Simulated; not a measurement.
Single-point calculation, with input and output: Ga11Sb3

Ga11Sb3 (interface cell, 14 atoms in the cell), computed with DFT, r2SCAN, plane waves, PAW, no spin polarisation.

The structure derives from a Materials Project entry. Figures and captions count atoms from 1; the log counts them from 0 in places.

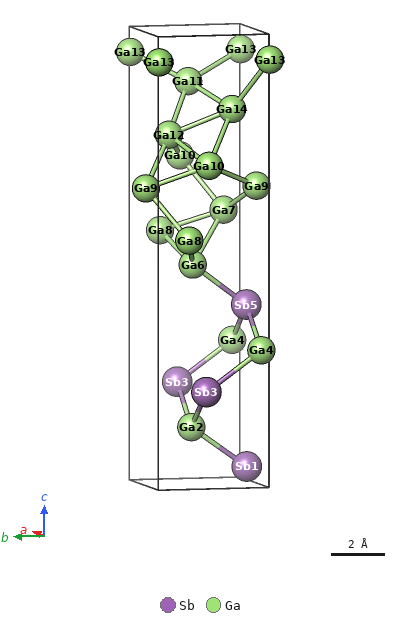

Figure 1. The input geometry (ball-and-stick view of the cell of the calculation, seen at an oblique angle; atoms are numbered from 1 in the order of the input). An atom can appear more than once, as a periodic image.

The input
```yaml
crystal:
  lattice:
    - [4.3361858596, 0.0, 0.0]
    - [0.0, 4.3361858596, 0.0]
    - [0.0, 0.0, 17.2704998499]
  atoms:
    - { symbol: Sb, position: [0.5219689114, 0.0628780808, 0.0346261426] }
    - { symbol: Ga, position: [-0.4752728127, -0.4359900105, 0.1243647999] }
    - { symbol: Sb, position: [0.0260085748, -0.44100332, 0.2131467583] }
    - { symbol: Ga, position: [-0.9625548299, -0.9408115568, 0.3021061341] }
    - { symbol: Sb, position: [-0.4614235741, -0.9368406689, 0.3914857293] }
    - { symbol: Ga, position: [-1.5095210719, -1.439804129, 0.4837712157] }
    - { symbol: Ga, position: [-1.2468144976, -1.7877662716, 0.5967710591] }
    - { symbol: Ga, position: [-0.9876912734, -1.2821928532, 0.5486507437] }
    - { symbol: Ga, position: [-1.721904716, -0.9603672308, 0.6596264398] }
    - { symbol: Ga, position: [-0.9670571176, -0.4674851666, 0.711985399] }
    - { symbol: Ga, position: [-2.1416171431, -1.4953527752, 0.8796125831] }
    - { symbol: Ga, position: [-1.4452175085, -1.2415548146, 0.7700343131] }
    - { symbol: Ga, position: [-1.9752968875, -1.0145113741, 0.9431272031] }
    - { symbol: Ga, position: [-1.6425826767, -0.7615226384, 0.8280468488] }
basis:
  ecutwfc: 500
kpoints:
  mp_grid: { grid: [8, 8, 2] }
hamiltonian:
  xc: r2scan
scf:
  occupations: { method: gaussian, width: 0.1 }
  n_extra_bands: 16
output:
  forces: true
  eigenvalues: true
  stress: true
```

Launched with:
```bash
dft run input.yaml --threads 8 --pin off --max-ram 20480MiB --backend cpu --events-out ev --progress --plain --runs-dir out
```

The program's output
```
scf.n_extra_bands = 16 over 94 filled bands (N_el = 188.0): the run solves 110 bands
Engine: dft, x86_64-unknown-linux-gnu
Pseudopotentials: kind: paw
Pseudopotential: Sb, paw, valence charge 15, recommended cutoff 500 eV (meta_gga), Sb.paw
Pseudopotential: Ga, paw, valence charge 13, recommended cutoff 500 eV (meta_gga), Ga.paw
Functional definition: r2SCAN
  parameter k0 = 0.174
  parameter k1 = 0.065
  parameter a1 = 4.9479
  exchange = r2scan_x(k0 = k0, k1 = k1, a1 = a1)
  correlation = r2scan_c
Crystal: 14 atoms, lattice volume = 324.729 Å³
Basis set: ecut = 500 eV, 8231 PW (Γ), exchange–correlation on 128×128×512 points (64 copies of the dense FFT grid, shifted against one another)
Bands: 110, of which v1, the nominal top of the filled ones, is band 94 counted from 1 (93 counted from 0)
Symmetry: 1 space group operations
Space group: P1 (ITA 1), of the structure as read, at distance tolerance 6.9e-5 Å
k-points: 68 of 128 (time reversal used)
Non-local potential: Sb, projectors of the file, l = 0: 2, l = 1: 2, l = 2: 2, l = 3: 2
Non-local potential: Ga, projectors of the file, l = 0: 2, l = 1: 2, l = 2: 3, l = 3: 1
PAW form: soft (Blöchl's): semilocal exchange-correlation on the pseudo side does not see the compensation charge
PAW frozen core: Sb, regenerated for the run's functional (the file was generated under x = pbe(κ = 0.804, μ = 0.2195149727645171), c = pbe(β = 0.06672455060314922))
PAW frozen core: Ga, regenerated for the run's functional (the file was generated under x = pbe(κ = 0.804, μ = 0.2195149727645171), c = pbe(β = 0.06672455060314922))
PAW one-centre angular grid: Sb, 590 points (default); XC on 160 Gauss nodes
PAW one-centre angular grid: Ga, 590 points (default); XC on 160 Gauss nodes
Initial density: superposition of atomic densities (neutral atoms: chi_scale 0, normalization atom), corrected by the library's trained network
Initial wavefunctions: pseudopotential atomic-orbital guess
Functional: x = r2scan, c = r2scan; τ floored in thin density (d = 2e-4 eV/Å³)
SCF iter   1: F=—  HF=-61190.754958 eV  |F-HF|=—  |Δ(HF+E_count)|=         —  Δρ=9.50e-3  dr2=3.36e-1  dr2_τ=2.07e-2  ethr=1.77e-3  ⟨swp⟩=5.9  Hψ=27076  notcnv=0  defer=54
preconditioner: auto → LDOS  [metal: Δε(μ)=0.017 eV  Ē_g=15.458 eV  σ=0.100 eV  W_gap=0.09  n_scr=84 (ndim 8)  ℏωp=25.9 eV  f_vac=0.063  D(μ)=2.55/eV (n_scr^D=6)  β→1.0]
SCF iter   2: F=—  HF=-61190.969944 eV  |F-HF|=—  |Δ(HF+E_count)|=   2.15e-1  Δρ=8.48e-3  dr2=1.93e-1  dr2_τ=1.30e-3  ethr=1.79e-4  ⟨swp⟩=2.0  Hψ=14499  notcnv=0  defer=597
SCF iter   3: F=—  HF=-61190.811523 eV  |F-HF|=—  |Δ(HF+E_count)|=   1.58e-1  Δρ=1.08e-3  dr2=5.46e-3  dr2_τ=5.97e-5  ethr=1.03e-4  ⟨swp⟩=2.0  Hψ=12746  notcnv=0  defer=597
SCF iter   4: F=—  HF=-61190.809168 eV  |F-HF|=—  |Δ(HF+E_count)|=   2.36e-3  Δρ=2.06e-4  dr2=4.01e-4  dr2_τ=5.40e-6  ethr=2.90e-6  ⟨swp⟩=2.0  Hψ=12264  notcnv=0  defer=597
SCF iter   5: F=—  HF=-61190.809189 eV  |F-HF|=—  |Δ(HF+E_count)|=   2.07e-5  Δρ=7.63e-5  dr2=4.38e-5  dr2_τ=4.56e-7  ethr=2.13e-7  ⟨swp⟩=2.0  Hψ=13280  notcnv=0  defer=597
SCF iter   6: F=—  HF=-61190.809182 eV  |F-HF|=—  |Δ(HF+E_count)|=   6.77e-6  Δρ=2.41e-5  dr2=2.21e-6  dr2_τ=5.07e-8  ethr=2.33e-8  ⟨swp⟩=2.0  Hψ=13791  notcnv=0  defer=597
SCF iter   7: F=—  HF=-61190.809183 eV  |F-HF|=—  |Δ(HF+E_count)|=   1.20e-6  Δρ=9.65e-6  dr2=3.28e-7  dr2_τ=5.61e-9  ethr=1.17e-9  ⟨swp⟩=2.0  Hψ=12411  notcnv=0  defer=597
SCF iter   8: F=-61190.809184 eV  HF=-61190.809184 eV  |F-HF|=1.86e-8  |Δ(HF+E_count)|=   2.49e-7  Δρ=2.44e-6  dr2=1.84e-8  dr2_τ=5.37e-10  ethr=5.32e-11  ⟨swp⟩=10.7  Hψ=35557  notcnv=0
SCF 1 converged in 8 iterations: F = -61190.809184 eV  dr2 = 1.84e-8
  greatest PAW one-centre occupation: 0.994 electrons in one spin orbital (limit 2), on the Ga atom at site 10 (counted from 0), in its partial waves of l = 2
SCF converged after 8 iterations
Free energy (F): -61190.809184 eV
Harris-Foulkes:  -61190.809184 eV  (|F-HF|=1.86e-8)
Internal energy: -61190.796751 eV  (E = F + TS)
E sigma→0 (E₀):  -61190.802967 eV
Entropy (-TS):   -0.012432 eV (-0.888 meV/atom)
Fermi energy:    8.328310 eV
--- Per-component energies (eV) ---
  E_band       = -1253.740420
  E_kinetic    = 1886.266352
  E_local      = -31437.467655  (includes V_loc(G=0)·N_el)
  E_nonlocal   = 5765.232258
  E_hartree    = 14798.736595
  E_xc         = -1070.478513
  E_vxc        = -967.341816  (∫ρ·V_xc dr)
  E_paw        = -35824.860281  (= ΣΔE_a)
  E_vpaw       = -6154.423962  (= ΣTr[D̂ρ^β])
  E_aug_tail   = -0.000447  (compensation charges beyond the density's cutoff)
  E_vtau       = 56.522846  (kinetic-family band-sum trace: ∫τ·v_τ [+ j·A + Jᵃ·Aᵃ] dr)
  E_ewald      = -15302.559403
  E_core_change = -5.665657  (= ΣΔE_core)
  E_smearing   = -0.012432  (= −TS)
  E_closure    = -0.000000  (closes the sum)
  Σ components = -61190.809184   (vs F -61190.809184, Δ=0.00e0)
--- Forces (eV/Å), atoms counted from 1 ---
  atom   1  Sb     0.00274765     0.00071516    -0.00425672
  atom   2  Ga    -0.00086033     0.00005701    -0.00396313
  atom   3  Sb     0.00047952     0.00366268     0.00028800
  atom   4  Ga     0.00076704    -0.00162874     0.00299538
  atom   5  Sb     0.00353762    -0.00510311    -0.00281252
  atom   6  Ga     0.00199936     0.00102635     0.00636128
  atom   7  Ga    -0.00713720    -0.00024181    -0.00578067
  atom   8  Ga    -0.00137770     0.00410726    -0.00305754
  atom   9  Ga     0.00012435     0.00059448    -0.00529334
  atom  10  Ga     0.00496368    -0.00089092     0.00197494
  atom  11  Ga    -0.00578995    -0.00489739     0.00081903
  atom  12  Ga     0.00212276     0.00131174     0.00390884
  atom  13  Ga    -0.00158565     0.00216121    -0.00076634
  atom  14  Ga     0.00000411    -0.00089276     0.00958750
  max |Σ_I F_I| component: 1.88e-5 eV/Å
--- Stress (GPa, compression-positive) ---
        1.582588      -0.104423      -0.346986
       -0.104423       2.075403      -0.137231
       -0.346986      -0.137231      -0.007731
  P = ⅓ Tr σ = 1.2168 GPa (12.168 kbar)
--- Band table (eV; the first three rows and the last of 68) ---
  k-point 0: bands = ["-21.3354", "-21.3338", "-21.3223", "-21.3159", "-21.3040", "-21.3024", "-21.3010", "-21.3001", "-21.2992", "-21.2961", "-21.2837", "-21.2829", "-21.2788", "-21.2738", "-21.2614", "-7.3967", "-7.3146", "-7.3032", "-7.2961", "-7.2818", "-7.2781", "-7.2637", "-7.2512", "-7.2464", "-7.2417", "-7.2398", "-7.2314", "-7.2311", "-7.2158", "-7.2140", "-7.2050", "-7.2037", "-7.1930", "-7.1822", "-7.1809", "-7.1720", "-7.1654", "-7.1528", "-7.1436", "-7.1362", "-7.1146", "-7.1090", "-7.0992", "-7.0843", "-7.0623", "-7.0513", "-7.0342", "-7.0298", "-7.0132", "-7.0097", "-6.9912", "-6.9784", "-6.9667", "-6.9532", "-6.9339", "-6.9229", "-6.9031", "-6.8781", "-6.8690", "-6.8416", "-6.8332", "-6.8182", "-6.8111", "-6.7965", "-6.7901", "-6.7707", "-6.7463", "-6.7299", "-6.6995", "-6.6411", "-3.5509", "-3.1097", "-3.0043", "-1.8320", "-1.5152", "0.5616", "1.4701", "3.6149", "3.9587", "4.4544", "5.0089", "5.0653", "5.7985", "5.8171", "5.9751", "6.1310", "6.5772", "6.6698", "7.1369", "7.2367", "7.3296", "7.4118", "7.9223", "8.2339", "8.7183", "9.3732", "9.4866", "9.5919", "9.8081", "10.0476", "10.2289", "10.3510", "10.5693", "11.1683", "11.2088", "11.6040", "11.7008", "12.5750", "12.7225", "13.1432"]
  k-point 1: bands = ["-21.3354", "-21.3338", "-21.3223", "-21.3159", "-21.3040", "-21.3024", "-21.3010", "-21.3001", "-21.2992", "-21.2961", "-21.2837", "-21.2829", "-21.2788", "-21.2738", "-21.2614", "-7.3967", "-7.3146", "-7.3032", "-7.2961", "-7.2817", "-7.2785", "-7.2637", "-7.2490", "-7.2488", "-7.2416", "-7.2396", "-7.2320", "-7.2307", "-7.2157", "-7.2136", "-7.2050", "-7.2038", "-7.1930", "-7.1824", "-7.1807", "-7.1720", "-7.1654", "-7.1529", "-7.1436", "-7.1362", "-7.1145", "-7.1090", "-7.0992", "-7.0843", "-7.0623", "-7.0513", "-7.0342", "-7.0298", "-7.0132", "-7.0097", "-6.9912", "-6.9783", "-6.9667", "-6.9532", "-6.9339", "-6.9229", "-6.9031", "-6.8781", "-6.8690", "-6.8416", "-6.8332", "-6.8182", "-6.8111", "-6.7965", "-6.7901", "-6.7707", "-6.7463", "-6.7299", "-6.6995", "-6.6411", "-3.4813", "-3.3609", "-2.6033", "-2.3237", "-1.0913", "0.1444", "2.2548", "2.5740", "4.4489", "4.7629", "4.9431", "5.2481", "5.3763", "5.7885", "5.8882", "6.4233", "6.4507", "6.6055", "6.9420", "7.1209", "7.5526", "7.7031", "7.9765", "8.0522", "8.7618", "9.0719", "9.4298", "9.6674", "9.8159", "10.0824", "10.3403", "10.3904", "10.8124", "11.0382", "11.2960", "11.6557", "12.0434", "12.2211", "12.4179", "12.6212"]
  k-point 2: bands = ["-21.3353", "-21.3339", "-21.3222", "-21.3154", "-21.3039", "-21.3024", "-21.3008", "-21.3002", "-21.2993", "-21.2963", "-21.2834", "-21.2824", "-21.2787", "-21.2739", "-21.2615", "-7.3956", "-7.3304", "-7.3067", "-7.2974", "-7.2844", "-7.2793", "-7.2599", "-7.2531", "-7.2495", "-7.2427", "-7.2403", "-7.2376", "-7.2294", "-7.2176", "-7.2144", "-7.2040", "-7.2022", "-7.1937", "-7.1834", "-7.1812", "-7.1725", "-7.1683", "-7.1596", "-7.1452", "-7.1391", "-7.1185", "-7.1028", "-7.0886", "-7.0795", "-7.0604", "-7.0581", "-7.0412", "-7.0355", "-7.0108", "-7.0002", "-6.9875", "-6.9805", "-6.9634", "-6.9476", "-6.9286", "-6.9148", "-6.9074", "-6.8814", "-6.8738", "-6.8422", "-6.8324", "-6.8163", "-6.8057", "-6.7936", "-6.7859", "-6.7689", "-6.7429", "-6.7270", "-6.6934", "-6.6416", "-3.4365", "-2.9890", "-2.8991", "-1.7638", "-1.4063", "0.6169", "1.4933", "3.0244", "3.5165", "3.9442", "4.6649", "5.1813", "5.6237", "5.6961", "5.9011", "6.0129", "6.3435", "6.4462", "7.0492", "7.2351", "7.4994", "7.5404", "7.6428", "8.3241", "9.0363", "9.3886", "9.5907", "9.9403", "10.1224", "10.2434", "10.6311", "10.7995", "10.9704", "11.2440", "11.3699", "11.6013", "12.1691", "12.3974", "12.5732", "12.8446"]
  k-point 67: bands = ["-21.3354", "-21.3352", "-21.3171", "-21.3119", "-21.3050", "-21.3043", "-21.3023", "-21.2986", "-21.2967", "-21.2936", "-21.2806", "-21.2774", "-21.2765", "-21.2749", "-21.2635", "-7.3941", "-7.3624", "-7.3409", "-7.3192", "-7.3028", "-7.2886", "-7.2762", "-7.2723", "-7.2694", "-7.2613", "-7.2501", "-7.2451", "-7.2316", "-7.2228", "-7.2207", "-7.2160", "-7.2095", "-7.2065", "-7.2022", "-7.1991", "-7.1984", "-7.1819", "-7.1784", "-7.1766", "-7.1655", "-7.1406", "-7.1131", "-7.1067", "-7.0832", "-7.0567", "-7.0300", "-7.0177", "-7.0033", "-6.9924", "-6.9834", "-6.9826", "-6.9446", "-6.9360", "-6.9229", "-6.9038", "-6.8908", "-6.8583", "-6.8531", "-6.8453", "-6.8380", "-6.8302", "-6.8116", "-6.7885", "-6.7827", "-6.7522", "-6.7457", "-6.7169", "-6.7050", "-6.6754", "-6.6705", "-1.0966", "-1.0785", "-1.0538", "0.4084", "0.5361", "0.8557", "1.1504", "1.2815", "1.3178", "1.4562", "1.6368", "1.9508", "2.8558", "3.3610", "4.6739", "4.7763", "5.0464", "5.1997", "5.2687", "5.3345", "5.5406", "5.9908", "6.1274", "6.4724", "7.8377", "8.9010", "9.3823", "9.8049", "9.8858", "10.0937", "10.2108", "10.4949", "12.3590", "12.8220", "13.0715", "13.2088", "13.3065", "13.6506", "13.9007", "14.0049"]
```

Results in brief

| quantity | value |
| --- | --- |
| outcome | converged |
| electrons treated | 188 |
| free energy | −61190.8092 eV |
| Fermi energy | 8.328 eV |
| gap on the k-point mesh | none (metallic) |
| largest force (length of the vector) | 0.010 eV/Å |
| hardware | 8 threads of Intel Xeon @ 2.50GHz (Skylake/Cascade Lake), 192 GiB of memory available, shared host |
| wall time | 54 s (CPU time 6.7 min) |
| peak memory | 3.7 GiB |

Settings chosen away from the usual ones: scf.n_extra_bands set to 16.
